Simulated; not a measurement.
# Ca3SiO: a trial structure relaxed, part 2 of 2

Where does Ca3SiO go from the start given, structure listed in a database for this formula (Imma, No. 74)?

DFT PBE, scalar-relativistic, plane waves, PAW. Earlier steps stand in the parts before.

## (3) Relaxing cell and atoms

Contents of input.yaml:

```yaml
crystal:
  lattice:
    - [-3.32517715, 4.70487966, 3.33476985]
    - [3.32517715, -4.70487966, 3.33476985]
    - [3.32517715, 4.70487966, -3.33476985]
  atoms:
    - { symbol: Ca, position: [0.71607169, 0.46607169, 0.25] }
    - { symbol: Ca, position: [0.28392831, 0.53392831, 0.75] }
    - { symbol: Ca, position: [0.76731695, 0.0, 0.26731695] }
    - { symbol: Ca, position: [0.23268305, 0.5, 0.23268305] }
    - { symbol: Ca, position: [0.23268305, 0.0, 0.73268305] }
    - { symbol: Ca, position: [0.76731695, 0.5, 0.76731695] }
    - { symbol: Si, position: [0.75113949, 0.00113949, 0.75] }
    - { symbol: Si, position: [0.24886051, 0.99886051, 0.25] }
    - { symbol: O, position: [0.0, 0.5, 0.5] }
    - { symbol: O, position: [0.5, 0.5, 0.0] }
basis:
  ecutwfc: 420
kpoints:
  mp_grid: { grid: [8, 8, 8] }
hamiltonian:
  xc: pbe
scf:
  occupations: { method: gaussian, width: 0.01 }
output:
  forces: true
  stress: true
  eigenvalues: true
  write_density: true
  write_potential: true
  elf: true
  volumetric_format: npy
relax:
  adjacent_minimum: "off"
  f_tol: 0.01
  max_steps: 80
  cell: { stress_tol: 0.05 }
```

Run with:

```bash
> dft run input.yaml --threads 1 --pin off --max-ram 2560MiB --backend cpu --events-out ev --progress --plain --runs-dir out
```

Log:

```text
Warning: RAYON_NUM_THREADS=1 ignored (pool sized by the plan → 1); use --threads N
Engine: dft, aarch64-unknown-linux-gnu
Pseudopotentials: kind: paw
Pseudopotential: Ca, paw, valence charge 10, recommended cutoff 420 eV (normal), Ca.paw
Pseudopotential: Si, paw, valence charge 4, recommended cutoff 420 eV (normal), Si.paw
Pseudopotential: O, paw, valence charge 6, recommended cutoff 420 eV (normal), O.paw
Functional definition: PBE
  parameter kappa = 0.804
  parameter beta = 0.06672455060314922
  exchange = pbe_x(kappa = kappa, mu = beta*pi^2/3)
  correlation = pbe_c(beta = beta)
Crystal: 10 atoms, lattice volume = 208.684 Å³
Basis set: ecut = 420 eV, 4031 PW (Γ), exchange–correlation on 90×90×90 points (8 copies of the dense FFT grid, shifted against one another)
Bands: 50, of which v1, the nominal top of the filled ones, is band 40 counted from 1 (39 counted from 0)
Symmetry: 8 space group operations
Space group: Imma (ITA 74), of the structure as read, at distance tolerance 5.9e-5 Å
k-points: 95 of 512
Non-local potential: Ca, projectors of the file, l = 0: 3, l = 1: 2, l = 2: 2
Non-local potential: Si, projectors of the file, l = 0: 2, l = 1: 2, l = 2: 2
Non-local potential: O, projectors of the file, l = 0: 2, l = 1: 2, l = 2: 1
PAW form: soft (Blöchl's): semilocal exchange-correlation on the pseudo side does not see the compensation charge
PAW one-centre angular grid: Ca, 110 points (default); XC on 64 Gauss nodes
PAW one-centre angular grid: Si, 110 points (default); XC on 64 Gauss nodes
PAW one-centre angular grid: O, 110 points (default); XC on 64 Gauss nodes
Initial density: superposition of atomic densities (neutral atoms: chi_scale 0, normalization atom), corrected by the library's trained network
Initial wavefunctions: pseudopotential atomic-orbital guess
Functional: x = pbe(κ = 0.804, μ = 0.2195149727645171), c = pbe(β = 0.06672455060314922)
SCF iter   1: F=—  HF=-13317.451489 eV  |F-HF|=—  |Δ(HF+E_count)|=         —  Δρ=9.02e-4  dr2=1.82e-3  ethr=1.77e-3  ⟨swp⟩=11.3  Hψ=24383  notcnv=0  defer=19
preconditioner: auto → Resta (q_TF=auto, 2.325 Å⁻¹)  ε∞=6.9  [insulator: Δε(μ)=0.059 eV  Ē_g=5.590 eV  σ=0.010 eV  W_gap=1.00  n_scr=58 (ndim 8)  ℏωp=13.6 eV  f_vac=0.000  D(μ)=0.00/eV (n_scr^D=0)  ε∞_Penn≈6.9]
SCF iter   2: F=—  HF=-13317.454662 eV  |F-HF|=—  |Δ(HF+E_count)|=   3.17e-3  Δρ=5.42e-4  dr2=6.47e-4  ethr=2.27e-6  ⟨swp⟩=3.0  Hψ=12343  notcnv=0  defer=340
SCF iter   3: F=—  HF=-13317.454935 eV  |F-HF|=—  |Δ(HF+E_count)|=   2.72e-4  Δρ=1.75e-4  dr2=1.06e-4  ethr=8.09e-7  ⟨swp⟩=2.0  Hψ=6204  notcnv=0  defer=340
SCF iter   4: F=—  HF=-13317.454949 eV  |F-HF|=—  |Δ(HF+E_count)|=   1.40e-5  Δρ=6.67e-5  dr2=1.47e-5  ethr=1.33e-7  ⟨swp⟩=2.0  Hψ=5920  notcnv=0  defer=340
SCF iter   5: F=—  HF=-13317.454717 eV  |F-HF|=—  |Δ(HF+E_count)|=   2.32e-4  Δρ=7.37e-5  dr2=1.06e-5  ethr=1.84e-8  ⟨swp⟩=2.0  Hψ=5920  notcnv=0  defer=340
SCF iter   6: F=—  HF=-13317.454714 eV  |F-HF|=—  |Δ(HF+E_count)|=   2.24e-6  Δρ=8.27e-6  dr2=1.13e-7  ethr=1.33e-8  ⟨swp⟩=2.0  Hψ=5622  notcnv=0  defer=340
SCF iter   7: F=-13317.454715 eV  HF=-13317.454715 eV  |F-HF|=2.00e-9  |Δ(HF+E_count)|=   5.56e-8  Δρ=1.63e-6  dr2=4.86e-9  ethr=1.25e-10  ⟨swp⟩=14.3  Hψ=29288  notcnv=0
SCF 1 converged in 7 iterations: F = -13317.454715 eV  dr2 = 4.86e-9
relax step   1: F+E_penalty+E_count = -13317.45471453 eV  Δ(F+E_penalty+E_count) = +0.000e0 eV  max|allowed force component| = 2.814e-2 eV/Å  Δτ_max = 0.0000 Å  P = +0.440 GPa  Ω = 208.684 Å³  (7 SCF iters, dr2 threshold 1.00e-7 eV, accepted)
Crystal: 10 atoms, lattice volume = 210.593 Å³
Basis set: ecut = 420 eV, 4111 PW (Γ), exchange–correlation on 90×90×90 points (8 copies of the dense FFT grid, shifted against one another)
Initial density: handed on by an earlier stage of this run
Initial wavefunctions: those handed on with the density
iter 1 solved again at ethr=6.57e-7 eV; its pass at ethr=3.10e-3 eV (dr2=5.26e-4 eV) is discarded
SCF iter   1: F=—  HF=-13317.456430 eV  |F-HF|=—  |Δ(HF+E_count)|=         —  Δρ=4.93e-4  dr2=5.60e-4  ethr=6.57e-7  ⟨swp⟩=3.3  Hψ=23175  notcnv=0  defer=1
preconditioner: auto → Resta (q_TF=auto, 2.322 Å⁻¹)  ε∞=6.9  [insulator: Δε(μ)=0.086 eV  Ē_g=5.577 eV  σ=0.010 eV  W_gap=1.00  n_scr=58 (ndim 8)  ℏωp=13.5 eV  f_vac=0.000  D(μ)=0.00/eV (n_scr^D=0)  ε∞_Penn≈6.9]
SCF iter   2: F=—  HF=-13317.456335 eV  |F-HF|=—  |Δ(HF+E_count)|=   9.43e-5  Δρ=2.76e-4  dr2=1.51e-4  ethr=6.57e-7  ⟨swp⟩=2.9  Hψ=8008  notcnv=0
SCF iter   3: F=—  HF=-13317.456087 eV  |F-HF|=—  |Δ(HF+E_count)|=   2.48e-4  Δρ=5.71e-5  dr2=7.84e-6  ethr=1.89e-7  ⟨swp⟩=2.5  Hψ=7665  notcnv=0
SCF iter   4: F=—  HF=-13317.456089 eV  |F-HF|=—  |Δ(HF+E_count)|=   1.82e-6  Δρ=5.10e-5  dr2=4.47e-6  ethr=9.79e-9  ⟨swp⟩=2.2  Hψ=6690  notcnv=0
SCF iter   5: F=-13317.456088 eV  HF=-13317.456088 eV  |F-HF|=6.70e-9  |Δ(HF+E_count)|=   7.84e-7  Δρ=1.00e-5  dr2=1.67e-7  ethr=6.48e-10  ⟨swp⟩=7.7  Hψ=29057  notcnv=0
SCF 2 converged in 5 iterations: F = -13317.456088 eV  dr2 = 1.67e-7
relax step   2: F+E_penalty+E_count = -13317.45608834 eV  Δ(F+E_penalty+E_count) = -1.374e-3 eV  max|allowed force component| = 2.726e-2 eV/Å  Δτ_max = 0.0093 Å  P = -0.121 GPa  Ω = 210.593 Å³  energy of the carried Pulay correction = -1.432e-3 eV  (5 SCF iters, dr2 threshold 5.18e-7 eV, accepted)
Crystal: 10 atoms, lattice volume = 210.446 Å³
iter 1 solved again at ethr=1.33e-6 eV; its pass at ethr=3.10e-3 eV (dr2=1.07e-3 eV) is discarded
SCF iter   1: F=—  HF=-13317.457916 eV  |F-HF|=—  |Δ(HF+E_count)|=         —  Δρ=7.28e-4  dr2=1.44e-3  ethr=1.33e-6  ⟨swp⟩=4.2  Hψ=23745  notcnv=0
preconditioner: auto → Resta (q_TF=auto, 2.322 Å⁻¹)  ε∞=6.9  [insulator: Δε(μ)=0.100 eV  Ē_g=5.573 eV  σ=0.010 eV  W_gap=1.00  n_scr=58 (ndim 8)  ℏωp=13.5 eV  f_vac=0.000  D(μ)=0.00/eV (n_scr^D=0)  ε∞_Penn≈6.9]
SCF iter   2: F=—  HF=-13317.457582 eV  |F-HF|=—  |Δ(HF+E_count)|=   3.34e-4  Δρ=3.84e-4  dr2=3.42e-4  ethr=1.33e-6  ⟨swp⟩=2.0  Hψ=7733  notcnv=0
SCF iter   3: F=—  HF=-13317.457504 eV  |F-HF|=—  |Δ(HF+E_count)|=   7.82e-5  Δρ=1.35e-4  dr2=3.50e-5  ethr=4.28e-7  ⟨swp⟩=2.0  Hψ=7635  notcnv=0
SCF iter   4: F=—  HF=-13317.457278 eV  |F-HF|=—  |Δ(HF+E_count)|=   2.26e-4  Δρ=6.01e-5  dr2=6.38e-6  ethr=4.38e-8  ⟨swp⟩=2.0  Hψ=6002  notcnv=0
SCF iter   5: F=—  HF=-13317.457277 eV  |F-HF|=—  |Δ(HF+E_count)|=   8.14e-7  Δρ=1.32e-5  dr2=3.08e-7  ethr=7.97e-9  ⟨swp⟩=2.0  Hψ=5709  notcnv=0
SCF iter   6: F=-13317.457277 eV  HF=-13317.457277 eV  |F-HF|=5.61e-9  |Δ(HF+E_count)|=   1.33e-7  Δρ=1.97e-6  dr2=6.52e-9  ethr=5.80e-11  ⟨swp⟩=9.6  Hψ=28290  notcnv=0
SCF 3 converged in 6 iterations: F = -13317.457277 eV  dr2 = 6.52e-9
relax step   3: F+E_penalty+E_count = -13317.45727706 eV  Δ(F+E_penalty+E_count) = -1.189e-3 eV  max|allowed force component| = 3.333e-2 eV/Å  Δτ_max = 0.0196 Å  P = -0.066 GPa  Ω = 210.446 Å³  energy of the carried Pulay correction = -1.321e-3 eV  (6 SCF iters, dr2 threshold 4.64e-8 eV, accepted)
[... 11 lines left out ...]
relax step   4: F+E_penalty+E_count = -13317.45893547 eV  Δ(F+E_penalty+E_count) = -1.658e-3 eV  max|allowed force component| = 2.618e-2 eV/Å  Δτ_max = 0.0366 Å  P = +0.069 GPa  Ω = 210.136 Å³  energy of the carried Pulay correction = -1.090e-3 eV  (6 SCF iters, dr2 threshold 6.94e-8 eV, accepted)
[... 10 lines left out ...]
relax step   5: F+E_penalty+E_count = -13317.45906989 eV  Δ(F+E_penalty+E_count) = -1.344e-4 eV  max|allowed force component| = 3.231e-3 eV/Å  Δτ_max = 0.0063 Å  P = +0.005 GPa  Ω = 210.334 Å³  energy of the carried Pulay correction = -1.238e-3 eV  (6 SCF iters, dr2 threshold 4.28e-8 eV, accepted)
Initial wavefunctions: pseudopotential atomic-orbital guess (no wavefunctions were taken with the density)
iter 1 solved again at ethr=5.61e-7 eV; its pass at ethr=3.10e-3 eV (dr2=4.49e-4 eV) is discarded
SCF iter   1: F=—  HF=-13317.460606 eV  |F-HF|=—  |Δ(HF+E_count)|=         —  Δρ=4.75e-5  dr2=3.94e-7  ethr=5.61e-7  ⟨swp⟩=4.0  Hψ=36170  notcnv=0
eigensolver tolerance schedule: the retry pair's looser diagonalisation over-reported the residual by 1139.10 of it (diagonalisation noise at 0.26 of the residual, at the tolerance the schedule requests for it); recorded, not acted on — ethr = c·dr2/N_el stays at c = 1.0e-1
preconditioner: auto → Resta (q_TF=auto, 2.322 Å⁻¹)  ε∞=6.9  [insulator: Δε(μ)=0.132 eV  Ē_g=5.568 eV  σ=0.010 eV  W_gap=1.00  n_scr=58 (ndim 8)  ℏωp=13.5 eV  f_vac=0.000  D(μ)=0.00/eV (n_scr^D=0)  ε∞_Penn≈6.9]
SCF iter   2: F=—  HF=-13317.460403 eV  |F-HF|=—  |Δ(HF+E_count)|=   2.03e-4  Δρ=2.37e-5  dr2=1.46e-7  ethr=4.92e-10  ⟨swp⟩=2.3  Hψ=8581  notcnv=0
SCF iter   3: F=—  HF=-13317.460408 eV  |F-HF|=—  |Δ(HF+E_count)|=   5.23e-6  Δρ=1.06e-5  dr2=1.72e-8  ethr=1.82e-10  ⟨swp⟩=2.0  Hψ=5698  notcnv=0
SCF iter   4: F=—  HF=-13317.460409 eV  |F-HF|=—  |Δ(HF+E_count)|=   1.22e-6  Δρ=3.79e-7  dr2=1.72e-10  ethr=2.15e-11  ⟨swp⟩=2.1  Hψ=7814  notcnv=0
SCF iter   5: F=-13317.460409 eV  HF=-13317.460409 eV  |F-HF|=4.37e-11  |Δ(HF+E_count)|=  5.20e-10  Δρ=1.25e-7  dr2=2.55e-11  ethr=1.00e-12  ⟨swp⟩=6.1  Hψ=18408  notcnv=0
SCF 6 converged in 5 iterations: F = -13317.460409 eV  dr2 = 2.55e-11
relax step   6: F+E_penalty+E_count = -13317.46040925 eV  Δ(F+E_penalty+E_count) = -1.339e-3 eV  max|allowed force component| = 3.217e-3 eV/Å  Δτ_max = 0.0000 Å  P = +0.016 GPa  Ω = 210.334 Å³  stress off target by 3.16e-2 GPa  SCF on the basis re-selected at this cell (its energy is not comparable with the rows above)  (5 SCF iters)
basis re-selected at this cell: Δ(F+E_penalty+E_count) = -1.339e-3 eV, ΔP = +0.011 GPa vs the last step (what re-selecting the basis moved, of the pressure what is left beyond the Pulay correction that the steps carried, after the strain that the cell walked since its last selection, with what the two solves' SCF thresholds leave and, on support functions, any second-order correction that the steps lacked; it is no measure of the basis error at this ecutwfc). This SCF's stress stands 3.16e-2 GPa from its target on what of the cell is left free (relax.cell.stress_tol is 5.00e-2 GPa) and its largest allowed force component is 3.22e-3 eV/Å (relax.f_tol is 1.00e-2 eV/Å): within both
SCF converged after 5 iterations
Free energy (F): -13317.460409 eV
Harris-Foulkes:  -13317.460409 eV  (|F-HF|=4.37e-11)
Internal energy: -13317.460409 eV  (E = F + TS)
E sigma→0 (E₀):  -13317.460409 eV
Fermi energy:    8.393845 eV
--- Per-component energies (eV) ---
  E_band       = -798.508920
  E_kinetic    = 2104.048634
  E_local      = -5526.386702  (includes V_loc(G=0)·N_el)
  E_nonlocal   = 528.416459
  E_hartree    = 1936.654575
  E_xc         = -1085.736506
  E_vxc        = -1314.870546  (∫ρ·V_xc dr)
  E_paw        = -6491.286395  (= ΣΔE_a)
  E_vpaw       = -463.030662  (= ΣTr[D̂ρ^β])
  E_aug_tail   = 0.004834  (compensation charges beyond the density's cutoff)
  E_ewald      = -4783.175308
  E_smearing   = -0.000000  (= −TS)
  E_closure    = 0.000000  (closes the sum)
  Σ components = -13317.460409   (vs F -13317.460409, Δ=0.00e0)
--- Forces (eV/Å), atoms counted from 1 ---
  atom   1  Ca    -0.00000000     0.00000000     0.00157843
  atom   2  Ca     0.00000000     0.00000000    -0.00157843
  atom   3  Ca     0.00000000    -0.00028234     0.00000000
  atom   4  Ca    -0.00000000     0.00028234    -0.00000000
  atom   5  Ca     0.00000000     0.00028234     0.00000000
  atom   6  Ca     0.00000000    -0.00028234     0.00000000
  atom   7  Si     0.00000000     0.00000000     0.00321677
  atom   8  Si    -0.00000000     0.00000000    -0.00321677
  atom   9  O      0.00000000     0.00000000    -0.00000000
  atom  10  O      0.00000000     0.00000000     0.00000000
  max |Σ_I F_I| component: 8.67e-19 eV/Å
--- Stress (GPa, compression-positive) ---
       -0.003436       0.000000      -0.000000
        0.000000       0.020814      -0.000000
       -0.000000      -0.000000       0.031605
  P = ⅓ Tr σ = 0.0163 GPa (0.163 kbar)
--- Band table (eV; the first three rows and the last of 95) ---
  k-point 0: bands = ["-32.8222", "-32.7559", "-32.7513", "-32.7403", "-32.7202", "-32.7116", "-14.7806", "-14.0830", "-14.0617", "-14.0548", "-14.0027", "-14.0006", "-13.9951", "-13.7788", "-13.7721", "-13.7579", "-13.6531", "-13.6380", "-13.6366", "-13.6339", "-13.6290", "-13.6289", "-13.6247", "-13.6218", "-10.5006", "-9.3980", "1.0539", "1.9358", "3.0246", "3.0516", "3.0585", "4.2825", "4.2927", "4.3065", "6.9452", "6.9501", "6.9595", "8.2785", "8.3123", "8.3279", "8.4599", "8.4609", "9.2996", "9.3352", "9.3904", "9.5129", "9.5157", "9.5414", "10.3377", "11.3546"]
  k-point 1: bands = ["-32.8194", "-32.7545", "-32.7531", "-32.7401", "-32.7216", "-32.7128", "-14.7521", "-14.0753", "-14.0678", "-14.0471", "-13.9957", "-13.9906", "-13.9887", "-13.7815", "-13.7706", "-13.7640", "-13.6782", "-13.6460", "-13.6447", "-13.6443", "-13.6384", "-13.6327", "-13.6302", "-13.6265", "-10.4490", "-9.4340", "1.1031", "1.9346", "3.0696", "3.0905", "3.0984", "4.2327", "4.2522", "4.2574", "6.8500", "6.9248", "6.9317", "7.8502", "7.8881", "7.9028", "8.8743", "8.9005", "9.4202", "9.4752", "9.5667", "9.6266", "9.6571", "9.6682", "10.7035", "11.2989"]
  k-point 2: bands = ["-32.8115", "-32.7600", "-32.7507", "-32.7379", "-32.7255", "-32.7163", "-14.6696", "-14.1343", "-14.0254", "-14.0147", "-13.9775", "-13.9682", "-13.9623", "-13.7993", "-13.7819", "-13.7570", "-13.7568", "-13.6907", "-13.6829", "-13.6615", "-13.6418", "-13.6373", "-13.6329", "-13.6300", "-10.3085", "-9.5384", "1.2408", "1.9080", "3.1996", "3.2106", "3.2220", "4.0876", "4.1011", "4.1506", "6.6257", "6.8865", "6.8951", "7.2040", "7.4742", "7.4949", "9.2225", "9.2817", "9.7284", "9.8681", "9.9056", "9.9180", "9.9799", "10.0038", "11.1465", "11.2246"]
  k-point 94: bands = ["-32.7907", "-32.7567", "-32.7521", "-32.7417", "-32.7416", "-32.7195", "-14.4757", "-14.0914", "-14.0088", "-14.0083", "-13.9742", "-13.8772", "-13.8474", "-13.8212", "-13.8149", "-13.8040", "-13.7987", "-13.7969", "-13.7951", "-13.7823", "-13.6833", "-13.6724", "-13.6368", "-13.6250", "-10.0715", "-9.6997", "1.5549", "1.9481", "3.0933", "3.1356", "3.4904", "4.0404", "4.1782", "4.1944", "5.3982", "6.2961", "6.3197", "7.4767", "7.4898", "7.5138", "9.5783", "9.8005", "9.9367", "10.2675", "10.4386", "10.5639", "10.9852", "11.0862", "11.2377", "11.3631"]
--- Relaxed structure (5 steps of the walk, 5 accepted, 1 SCFs on fresh bases) ---
  F+E_penalty+E_count = -13317.46040925 eV   max|allowed force component| = 3.217e-3 eV/Å   (the final SCF, on the basis selected at the relaxed cell)
  cell:  # Å, volume = 210.3342 Å³
    - [-3.332926724662407, 4.7139395876848, 3.3468799985828115]
    - [3.332926724662407, -4.7139395876848, 3.3468799985828115]
    - [3.332926724662407, 4.7139395876848, -3.3468799985828115]
  atoms:
    - { symbol: Ca, position: [0.7068570104970571, 0.45685701049705707, 0.24999999999999997] }
    - { symbol: Ca, position: [0.29314298950294293, 0.5431429895029428, 0.7499999999999999] }
    - { symbol: Ca, position: [0.7720651211975919, 0.0, 0.27206512119759185] }
    - { symbol: Ca, position: [0.22793487880240804, 0.5, 0.227934878802408] }
    - { symbol: Ca, position: [0.22793487880240804, -5.551115123125783e-17, 0.727934878802408] }
    - { symbol: Ca, position: [0.772065121197592, 0.5, 0.7720651211975919] }
    - { symbol: Si, position: [0.7512601207462799, 0.0012601207462800566, 0.7499999999999999] }
    - { symbol: Si, position: [0.2487398792537201, 0.99873987925372, 0.25] }
    - { symbol: O, position: [1.4412490471483902e-19, 0.49999999999999994, 0.49999999999999994] }
    - { symbol: O, position: [0.5, 0.5, -1.8435364996952922e-20] }
```

It took 6.6 min on 1 thread of Arm Neoverse V1, shared host; peak memory 0.92 GiB.

Relaxation path:

```
step  E - E(step 1) (eV/cell)  largest force component (eV/Å)  pressure (GPa)  volume (Å³)
   1                   0.0000                          0.0281            0.44       208.68
   2                  -0.0014                          0.0273           -0.12       210.59
   3                  -0.0026                          0.0333           -0.07       210.45
   4                  -0.0042                          0.0262            0.07       210.14
   5                  -0.0044                          0.0032            0.01       210.33
   6                  -0.0057                          0.0032            0.02       210.33
```

Step 1 is the start. Step 6 repeats the geometry before it on a plane-wave basis chosen anew for that cell, so its energy need not be comparable with the rows above.

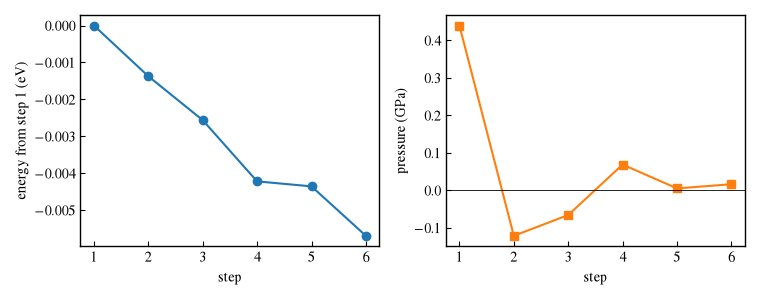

Energy and pressure along the relaxation.

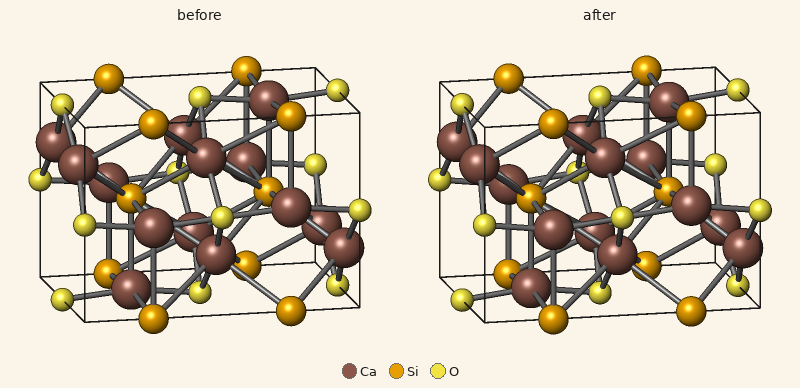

Before and after, at one scale. The change is too small to see at this scale.

Lengths and angles in the start's conventional setting:

|  | before | after | change |
| --- | --- | --- | --- |
| a (Å) | 6.650 | 6.666 | +0.2 % |
| b (Å) | 9.410 | 9.428 | +0.2 % |
| c (Å) | 6.670 | 6.694 | +0.4 % |
| volume (Å³/atom) | 20.87 | 21.03 | +0.8 % |
| shortest distance (Å) | 2.360 | 2.371 | +0.4 % |
| space group (0.01 Å) | Imma | Imma | same |

Forces and stress were held to the start's 8 operations: a distortion of lower symmetry was not tested.

The maps below are laid out on this run's own conventional cell (a, b, c = 6.666, 9.428, 6.694 Å).

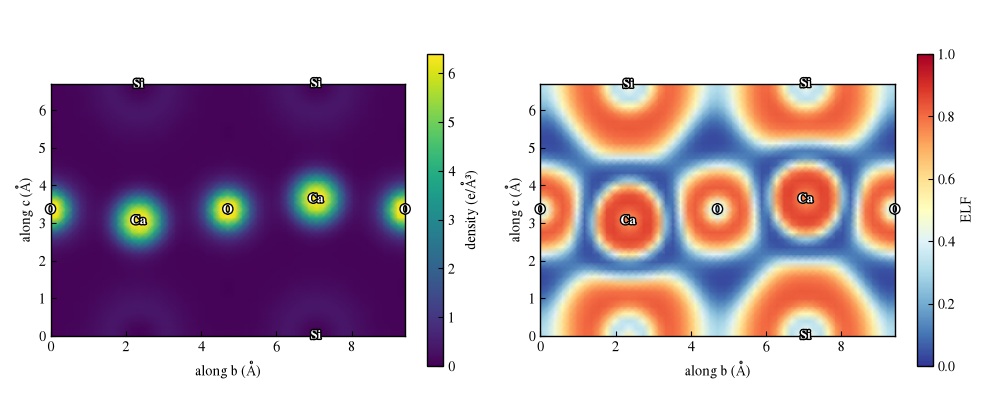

Density (left) and ELF (right) in a lattice plane of the grid's cell (edges 9.43 and 6.69 Å, at 0.000 of the third edge), which holds Ca and Si and O. Only atoms in the plane are labelled; the density scale stops at 6.40 e/Å³. Both are smooth fields of the valence electrons: close to the nuclei they are not physical.

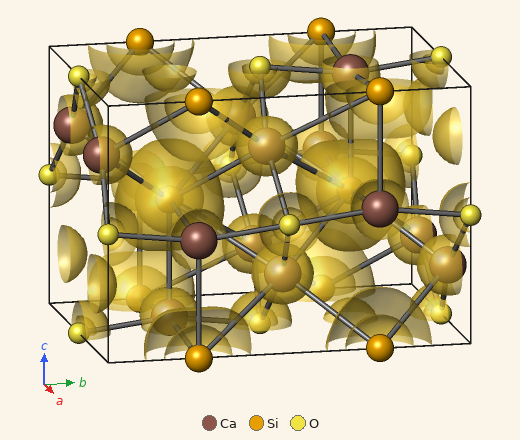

Surface of ELF = 0.77, drawn in one cell.

Outside the cores ELF peaks at 0.83 beside Si, off the lines to its neighbours, 1.2 Å from Si; 0.83 in the shell around O, 0.6 Å from O; 0.82 in the shell around Si, 1.1 Å from Si.

## (4) Results

The summary covers parts 1 to 2. Changes of volume or cell count from the first structure of part 1.

Formation energies count from the elements, computed with the same settings in runs not shown here.

```
                          quantity                                                                      value
               cell (conventional)  a = 6.666 Å, b = 9.428 Å, c = 6.694 Å, α = 90.00°, β = 90.00°, γ = 90.00°
                       space group                                                              Imma (No. 74)
                            volume                                                              21.03 Å³/atom
                   gap on the mesh                                                                    0.13 eV
formation energy from the elements                                                             -1.474 eV/atom
```

In words: The space group stayed Imma, and from the first guess the volume went from 20.87 to 21.03 Å³/atom. With -1.47 eV/atom it lies under the elements, which doesn't yet make it stable against other compounds of them.
